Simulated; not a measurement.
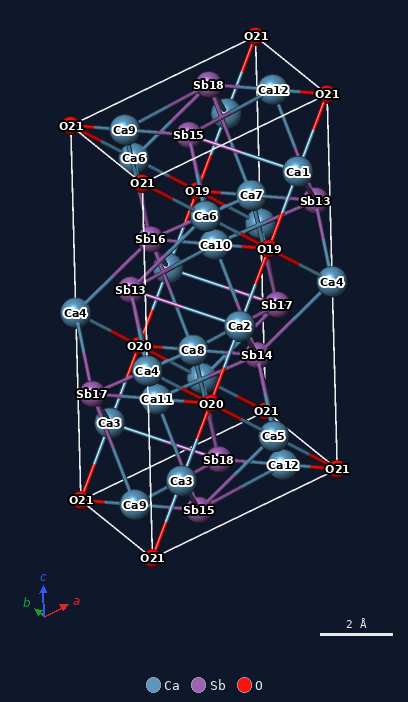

Figure 1. The structure (ball-and-stick view of the cell of the calculation, seen slightly off an axis; atoms are numbered from 1 in the order of the input). An atom can appear more than once, as a periodic image.

Run report: Ca4Sb2O, single-point calculation

The run: single-point calculation of Ca4Sb2O (21 atoms in the cell). Method and program: DFT PBE, scalar-relativistic, plane waves, PAW, no spin polarisation.

The structure derives from a Materials Project entry. It belongs to a series of runs on one base structure; here: all 12 sites taken by Ca. Figures and captions count atoms from 1; the log counts them from 0 in places.

### Input
```yaml
crystal:
  lattice:
    - [-4.7027009732, -4.7027009732, 0.0]
    - [-2.3513504866, -2.3513504866, 8.1878736343]
    - [-9.4054019464, 4.7027009732, 0.0]
  atoms:
    - { symbol: Ca, position: [0.8333333333, 0.0, 0.8333333333] }
    - { symbol: Ca, position: [0.5, 0.0, 0.5] }
    - { symbol: Ca, position: [0.1666666667, 0.0, 0.1666666667] }
    - { symbol: Ca, position: [1.0, 0.0, 0.5] }
    - { symbol: Ca, position: [0.6666666667, 0.0, 0.1666666667] }
    - { symbol: Ca, position: [0.3333333333, 0.0, 0.8333333333] }
    - { symbol: Ca, position: [0.8320615526, 0.669210228, 0.6666666667] }
    - { symbol: Ca, position: [0.4987282193, 0.669210228, 0.3333333333] }
    - { symbol: Ca, position: [0.165394886, 0.669210228, 1.0] }
    - { symbol: Ca, position: [0.5012717807, 0.330789772, 0.6666666667] }
    - { symbol: Ca, position: [0.1679384474, 0.330789772, 0.3333333333] }
    - { symbol: Ca, position: [0.834605114, 0.330789772, 0.0] }
    - { symbol: Sb, position: [0.0271403815, 0.2790525704, 0.6666666667] }
    - { symbol: Sb, position: [0.6938070482, 0.2790525704, 0.3333333333] }
    - { symbol: Sb, position: [0.3604737148, 0.2790525704, 0.0] }
    - { symbol: Sb, position: [0.3061929518, 0.7209474296, 0.6666666667] }
    - { symbol: Sb, position: [0.9728596185, 0.7209474296, 0.3333333333] }
    - { symbol: Sb, position: [0.6395262852, 0.7209474296, 0.0] }
    - { symbol: O, position: [0.6666666667, 0.0, 0.6666666667] }
    - { symbol: O, position: [0.3333333333, 0.0, 0.3333333333] }
    - { symbol: O, position: [0.0, 0.0, 0.0] }
basis:
  ecutwfc: 420
kpoints:
  mp_grid: { grid: [4, 4, 4] }
hamiltonian:
  xc: pbe
scf:
  occupations: { method: gaussian, width: 0.05 }
output:
  forces: true
  stress: true
  eigenvalues: true
```

Hardware: 8 threads of Arm Neoverse V2, 24 GiB of memory available, shared host.

Run as:
```bash
dft run input.yaml --threads 8 --pin off --max-ram 14336MiB --backend cpu --events-out ev --progress --plain --runs-dir out
```

### What the program printed
```
Engine: dft, aarch64-unknown-linux-gnu
Pseudopotentials: kind: paw
Pseudopotential: Ca, paw, valence charge 10, recommended cutoff 420 eV (normal), Ca.paw
Pseudopotential: Sb, paw, valence charge 15, recommended cutoff 420 eV (normal), Sb.paw
Pseudopotential: O, paw, valence charge 6, recommended cutoff 420 eV (normal), O.paw
Functional definition: PBE
  parameter kappa = 0.804
  parameter beta = 0.06672455060314922
  exchange = pbe_x(kappa = kappa, mu = beta*pi^2/3)
  correlation = pbe_c(beta = beta)
Crystal: 21 atoms, lattice volume = 543.234 Å³
Basis set: ecut = 420 eV, 10649 PW (Γ), exchange–correlation on 90×120×144 points (8 copies of the dense FFT grid, shifted against one another)
Bands: 137, of which v1, the nominal top of the filled ones, is band 114 counted from 1 (113 counted from 0)
Symmetry: 24 space group operations
Space group: I4/mmm (ITA 139), of the structure as read, at distance tolerance 8.2e-5 Å
k-points: 18 of 64
Non-local potential: Ca, projectors of the file, l = 0: 3, l = 1: 2, l = 2: 2
Non-local potential: Sb, projectors of the file, l = 0: 2, l = 1: 2, l = 2: 2, l = 3: 2
Non-local potential: O, projectors of the file, l = 0: 2, l = 1: 2, l = 2: 1
PAW form: soft (Blöchl's): semilocal exchange-correlation on the pseudo side does not see the compensation charge
PAW one-centre angular grid: Ca, 110 points (default); XC on 64 Gauss nodes
PAW one-centre angular grid: Sb, 590 points (default); XC on 64 Gauss nodes
PAW one-centre angular grid: O, 110 points (default); XC on 64 Gauss nodes
Initial density: superposition of atomic densities (neutral atoms: chi_scale 0, normalization atom), corrected by the library's trained network
Initial wavefunctions: pseudopotential atomic-orbital guess
Functional: x = pbe(κ = 0.804, μ = 0.2195149727645171), c = pbe(β = 0.06672455060314922)
SCF iter   1: F=—  HF=-62438.472012 eV  |F-HF|=—  |Δ(HF+E_count)|=         —  Δρ=1.18e-3  dr2=1.12e-2  ethr=1.77e-3  ⟨swp⟩=12.6  Hψ=12935  notcnv=0  defer=6
preconditioner: auto → Resta (q_TF=auto, 2.361 Å⁻¹)  ε∞=5.7  [insulator: Δε(μ)=0.914 eV  Ē_g=5.952 eV  σ=0.050 eV  W_gap=1.00  n_scr=118 (ndim 8)  ℏωp=12.9 eV  f_vac=0.001  D(μ)=0.00/eV (n_scr^D=0)  ε∞_Penn≈5.7]
SCF iter   2: F=—  HF=-62438.482457 eV  |F-HF|=—  |Δ(HF+E_count)|=   1.04e-2  Δρ=9.14e-4  dr2=7.59e-3  ethr=4.90e-6  ⟨swp⟩=3.6  Hψ=5534  notcnv=0  defer=19
SCF iter   3: F=—  HF=-62438.482589 eV  |F-HF|=—  |Δ(HF+E_count)|=   1.33e-4  Δρ=5.94e-4  dr2=2.12e-3  ethr=3.33e-6  ⟨swp⟩=2.0  Hψ=2813  notcnv=0  defer=2
automatic band count: iteration 3 solves 132 bands in place of 137: the levels show a gap, and the empty bands left out lie too high to hold charge; the band table lists the bands solved (type scf.n_extra_bands for more)
SCF iter   4: F=—  HF=-62438.482795 eV  |F-HF|=—  |Δ(HF+E_count)|=   2.06e-4  Δρ=2.81e-4  dr2=8.10e-4  ethr=9.28e-7  ⟨swp⟩=2.0  Hψ=2813  notcnv=0  defer=2
SCF iter   5: F=—  HF=-62438.482673 eV  |F-HF|=—  |Δ(HF+E_count)|=   1.22e-4  Δρ=1.53e-4  dr2=2.24e-4  ethr=3.55e-7  ⟨swp⟩=2.0  Hψ=2813  notcnv=0  defer=2
SCF iter   6: F=—  HF=-62438.482622 eV  |F-HF|=—  |Δ(HF+E_count)|=   5.12e-5  Δρ=3.46e-5  dr2=1.80e-5  ethr=9.81e-8  ⟨swp⟩=2.0  Hψ=2813  notcnv=0  defer=2
SCF iter   7: F=—  HF=-62438.482662 eV  |F-HF|=—  |Δ(HF+E_count)|=   4.05e-5  Δρ=7.01e-6  dr2=3.90e-7  ethr=7.89e-9  ⟨swp⟩=2.0  Hψ=3461  notcnv=0  defer=2
SCF iter   8: F=-62438.482662 eV  HF=-62438.482662 eV  |F-HF|=3.49e-10  |Δ(HF+E_count)|=   1.89e-7  Δρ=2.73e-6  dr2=5.98e-8  ethr=4.39e-11  ⟨swp⟩=11.3  Hψ=10229  notcnv=0
SCF 1 converged in 8 iterations: F = -62438.482662 eV  dr2 = 5.98e-8
  greatest PAW one-centre occupation: 0.995 electrons in one spin orbital (limit 2), on the Ca atom at site 5 (counted from 0), in its partial waves of l = 0
```

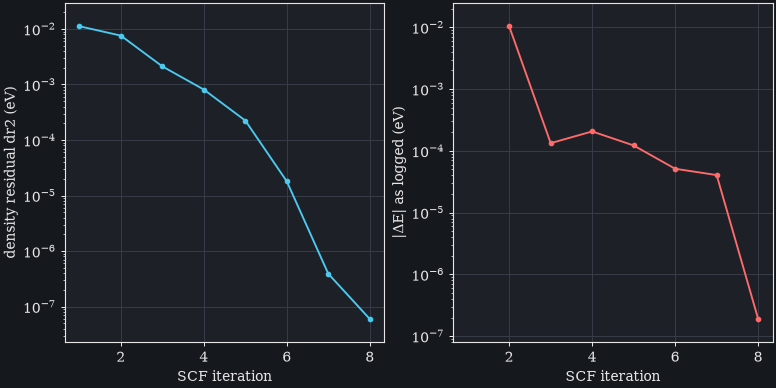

Figure 2. Convergence of the self-consistent field: density residual dr2 and size of the energy change against the SCF iteration. The residual falls at every step.

```
SCF converged after 8 iterations
Free energy (F): -62438.482662 eV
Harris-Foulkes:  -62438.482662 eV  (|F-HF|=3.49e-10)
Internal energy: -62438.482662 eV  (E = F + TS)
E sigma→0 (E₀):  -62438.482662 eV
Fermi energy:    8.439352 eV
--- Per-component energies (eV) ---
  E_band       = -2694.245660
  E_kinetic    = 5116.312135
  E_local      = -20415.559703  (includes V_loc(G=0)·N_el)
  E_nonlocal   = 3086.557298
  E_hartree    = 8157.922265
  E_xc         = -2709.686377
  E_vxc        = -2929.304209  (∫ρ·V_xc dr)
  E_paw        = -38236.698832  (= ΣΔE_a)
  E_vpaw       = -3868.101332  (= ΣTr[D̂ρ^β])
  E_aug_tail   = 0.007161  (compensation charges beyond the density's cutoff)
  E_ewald      = -17437.336610
  E_smearing   = -0.000000  (= −TS)
  E_closure    = 0.000000  (closes the sum)
  Σ components = -62438.482662   (vs F -62438.482662, Δ=0.00e0)
--- Forces (eV/Å), atoms counted from 1 ---
  atom   1  Ca     0.00000000    -0.00000000    -0.00000000
  atom   2  Ca     0.00000000     0.00000000     0.00000000
  atom   3  Ca     0.00000000     0.00000000    -0.00000000
  atom   4  Ca    -0.00000000    -0.00000000     0.00000000
  atom   5  Ca    -0.00000000     0.00000000    -0.00000000
  atom   6  Ca     0.00000000    -0.00000000     0.00000000
  atom   7  Ca     0.00000000    -0.00000000     0.00215986
  atom   8  Ca    -0.00000000    -0.00000000     0.00215986
  atom   9  Ca    -0.00000000    -0.00000000     0.00215986
  atom  10  Ca    -0.00000000    -0.00000000    -0.00215986
  atom  11  Ca     0.00000000     0.00000000    -0.00215986
  atom  12  Ca    -0.00000000    -0.00000000    -0.00215986
  atom  13  Sb     0.00000000    -0.00000000    -0.00550498
  atom  14  Sb     0.00000000    -0.00000000    -0.00550498
  atom  15  Sb     0.00000000     0.00000000    -0.00550498
  atom  16  Sb    -0.00000000    -0.00000000     0.00550498
  atom  17  Sb    -0.00000000    -0.00000000     0.00550498
  atom  18  Sb    -0.00000000     0.00000000     0.00550498
  atom  19  O      0.00000000     0.00000000     0.00000000
  atom  20  O     -0.00000000     0.00000000     0.00000000
  atom  21  O     -0.00000000     0.00000000     0.00000000
  max |Σ_I F_I| component: 6.94e-18 eV/Å
--- Stress (GPa, compression-positive) ---
       -0.022825      -0.000005       0.000000
       -0.000005      -0.022825       0.000000
        0.000000       0.000000      -0.039403
  P = ⅓ Tr σ = -0.0284 GPa (-0.284 kbar)
--- Band table (eV; the first three rows and the last of 18) ---
  k-point 0: bands = ["-33.1368", "-33.1353", "-33.1353", "-33.1346", "-33.1346", "-33.1342", "-32.4136", "-32.3833", "-32.3833", "-32.3638", "-32.3638", "-32.3356", "-19.4812", "-19.4812", "-19.4811", "-19.4811", "-19.4806", "-19.4803", "-19.4773", "-19.4769", "-19.4769", "-19.4753", "-19.4751", "-19.4751", "-19.4744", "-19.4744", "-19.4740", "-19.4740", "-19.4739", "-19.4739", "-19.4737", "-19.4737", "-19.4736", "-19.4736", "-19.4734", "-19.4734", "-19.4734", "-19.4727", "-19.4712", "-19.4712", "-19.4712", "-19.4712", "-14.2269", "-14.2269", "-14.1663", "-14.1580", "-14.1580", "-14.1568", "-14.1568", "-14.1503", "-14.1475", "-14.1475", "-14.1438", "-14.1438", "-14.1384", "-14.1384", "-14.1362", "-14.1361", "-14.1322", "-14.1322", "-13.8203", "-13.8203", "-13.6561", "-13.6561", "-13.6238", "-13.6237", "-13.5000", "-13.4637", "-13.4637", "-13.4420", "-13.4420", "-13.4141", "-13.3667", "-13.3667", "-13.2815", "-13.2815", "-13.2154", "-13.2154", "-9.6578", "-9.0260", "-9.0260", "-0.7339", "-0.1491", "-0.1491", "-0.1382", "0.0286", "0.0286", "4.0285", "4.0285", "4.0671", "4.0671", "4.1428", "4.1428", "4.4926", "5.0294", "5.0295", "5.0352", "5.6970", "5.6970", "6.2124", "6.2124", "6.2416", "6.2416", "6.4520", "6.4520", "6.4533", "6.4533", "7.1329", "7.1329", "7.1691", "7.1692", "7.9311", "7.9760", "7.9761", "9.3202", "9.4858", "9.6422", "9.7652", "9.7652", "9.8206", "9.9513", "9.9513", "10.1033", "10.1033", "10.4065", "10.6090", "10.6090", "10.6456", "10.6456", "10.9608", "10.9608", "11.2563"]
  k-point 1: bands = ["-33.1367", "-33.1358", "-33.1349", "-33.1347", "-33.1345", "-33.1343", "-32.4109", "-32.3935", "-32.3759", "-32.3707", "-32.3545", "-32.3382", "-19.4813", "-19.4811", "-19.4810", "-19.4809", "-19.4807", "-19.4805", "-19.4773", "-19.4771", "-19.4766", "-19.4753", "-19.4753", "-19.4750", "-19.4746", "-19.4742", "-19.4740", "-19.4739", "-19.4739", "-19.4739", "-19.4738", "-19.4737", "-19.4736", "-19.4736", "-19.4736", "-19.4732", "-19.4732", "-19.4725", "-19.4720", "-19.4717", "-19.4708", "-19.4707", "-14.2554", "-14.2005", "-14.1706", "-14.1616", "-14.1592", "-14.1544", "-14.1537", "-14.1532", "-14.1516", "-14.1450", "-14.1405", "-14.1393", "-14.1390", "-14.1374", "-14.1369", "-14.1362", "-14.1356", "-14.1309", "-13.8785", "-13.7423", "-13.7034", "-13.6376", "-13.5999", "-13.5669", "-13.4968", "-13.4760", "-13.4545", "-13.4487", "-13.4474", "-13.4328", "-13.4167", "-13.3272", "-13.3184", "-13.2773", "-13.2445", "-13.1819", "-9.5964", "-9.2253", "-8.8849", "-0.6807", "-0.3396", "-0.1138", "-0.0153", "0.0017", "0.0278", "3.8023", "3.8154", "4.1264", "4.2105", "4.3472", "4.3749", "4.4461", "4.8466", "4.9339", "5.2262", "5.6426", "5.7538", "6.0734", "6.2323", "6.2604", "6.4393", "6.4430", "6.4807", "6.5506", "6.7706", "7.0099", "7.0289", "7.0312", "7.2946", "7.4846", "7.6865", "7.8126", "9.4556", "9.5563", "9.7217", "9.7485", "9.7502", "9.8711", "9.9839", "10.0750", "10.1701", "10.2162", "10.4814", "10.5207", "10.6769", "10.6873", "10.8116", "10.9015", "11.0248", "11.0370"]
  k-point 2: bands = ["-33.1363", "-33.1363", "-33.1348", "-33.1347", "-33.1343", "-33.1343", "-32.4036", "-32.4036", "-32.3732", "-32.3732", "-32.3451", "-32.3451", "-19.4810", "-19.4810", "-19.4809", "-19.4808", "-19.4808", "-19.4808", "-19.4773", "-19.4773", "-19.4765", "-19.4753", "-19.4753", "-19.4749", "-19.4746", "-19.4740", "-19.4739", "-19.4739", "-19.4739", "-19.4739", "-19.4738", "-19.4738", "-19.4738", "-19.4736", "-19.4736", "-19.4732", "-19.4727", "-19.4727", "-19.4722", "-19.4722", "-19.4707", "-19.4705", "-14.2684", "-14.1821", "-14.1821", "-14.1630", "-14.1583", "-14.1583", "-14.1561", "-14.1485", "-14.1485", "-14.1465", "-14.1419", "-14.1397", "-14.1366", "-14.1366", "-14.1363", "-14.1363", "-14.1335", "-14.1335", "-13.8984", "-13.7183", "-13.6778", "-13.6778", "-13.5348", "-13.5348", "-13.4881", "-13.4881", "-13.4512", "-13.4512", "-13.4409", "-13.4409", "-13.4235", "-13.4235", "-13.3042", "-13.2648", "-13.2648", "-13.1659", "-9.4347", "-9.4347", "-8.8342", "-0.5355", "-0.5355", "-0.0554", "-0.0554", "0.0230", "0.0321", "3.7200", "3.7208", "4.1267", "4.3305", "4.3305", "4.6380", "4.6380", "4.6798", "4.6798", "5.4446", "5.4446", "5.8017", "6.0269", "6.1957", "6.5336", "6.5413", "6.7198", "6.7198", "6.7336", "6.7336", "6.7679", "6.7679", "6.9411", "7.1992", "7.1992", "7.5385", "7.5385", "9.3747", "9.6559", "9.6559", "9.7381", "9.8788", "9.8788", "10.2671", "10.2671", "10.4641", "10.4641", "10.4644", "10.4893", "10.5940", "10.5940", "10.5944", "10.5944", "10.9380", "11.0578"]
  k-point 17: bands = ["-33.1356", "-33.1355", "-33.1355", "-33.1347", "-33.1347", "-33.1347", "-32.3935", "-32.3838", "-32.3838", "-32.3643", "-32.3643", "-32.3545", "-19.4816", "-19.4816", "-19.4815", "-19.4815", "-19.4812", "-19.4812", "-19.4772", "-19.4772", "-19.4767", "-19.4757", "-19.4756", "-19.4756", "-19.4743", "-19.4742", "-19.4742", "-19.4741", "-19.4741", "-19.4739", "-19.4738", "-19.4735", "-19.4735", "-19.4734", "-19.4734", "-19.4734", "-19.4719", "-19.4719", "-19.4718", "-19.4717", "-19.4716", "-19.4716", "-14.1931", "-14.1931", "-14.1882", "-14.1663", "-14.1663", "-14.1547", "-14.1515", "-14.1458", "-14.1441", "-14.1441", "-14.1441", "-14.1411", "-14.1411", "-14.1390", "-14.1362", "-14.1362", "-14.1340", "-14.1340", "-13.7409", "-13.6502", "-13.6502", "-13.5666", "-13.5449", "-13.5449", "-13.4762", "-13.4697", "-13.4697", "-13.4655", "-13.4655", "-13.4473", "-13.4437", "-13.4437", "-13.4328", "-13.3556", "-13.3556", "-13.2446", "-9.2251", "-9.2110", "-9.2110", "-0.2560", "-0.2560", "-0.1822", "-0.1768", "0.0059", "0.0059", "4.0164", "4.0164", "4.1153", "4.1153", "4.2729", "4.3483", "4.3884", "4.8044", "4.8044", "5.2782", "5.2782", "5.8648", "5.9287", "5.9287", "5.9410", "6.1177", "6.1177", "6.3784", "6.6324", "6.8319", "7.0355", "7.0355", "7.1241", "7.1241", "7.1444", "7.1774", "7.1774", "9.9674", "10.0062", "10.0062", "10.1184", "10.1599", "10.1599", "10.6383", "10.6383", "10.7115", "10.8722", "10.8722", "10.9135", "11.0082", "11.0404", "11.0845", "11.1639", "11.1639", "11.1983"]
```

### Key numbers

```tsv
quantity	value
outcome	converged
space group (tolerance 0.01 Å)	I4/mmm (139)
electrons treated	228
free energy	−62438.4827 eV
Fermi energy	8.439 eV
gap on the k-point mesh	0.92 eV
pressure	−0.03 GPa
largest force (length of the vector)	0.006 eV/Å
wall time	10 s (CPU time 81 s)
peak memory	3.3 GiB
```
